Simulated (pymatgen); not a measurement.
# Simulated neutron powder pattern of Te

Tellurium in the trigonal space group P3₁21, with a = 4.454 Å and c = 5.924 Å. The neutron powder pattern was calculated from the crystal structure from 10° to 80° for neutrons of 2.0775 Å (kinematic theory, the nuclei alone scatter, the atoms at rest). Lines under 1 % of the strongest are left out. Each line is drawn as a peak 0.22° wide.

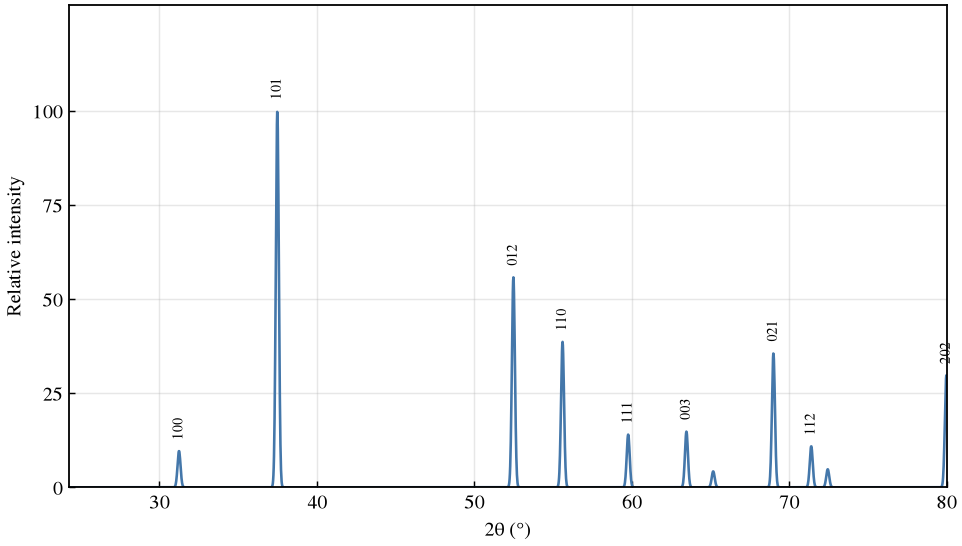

(101) dominates at 2θ = 37.49° (d = 3.232 Å). The next strongest, (012) at 52.48°, reaches 56 % of it. Five lines reach a fifth of the strongest: (101), (012), (110), (021) and (202). Towards low angles the pattern ends with (100) at 31.25°, from planes 3.857 Å apart.

Run time: 2.5 s on 1 thread of Arm Neoverse N1, shared host (pymatgen, neutron powder pattern, Te).
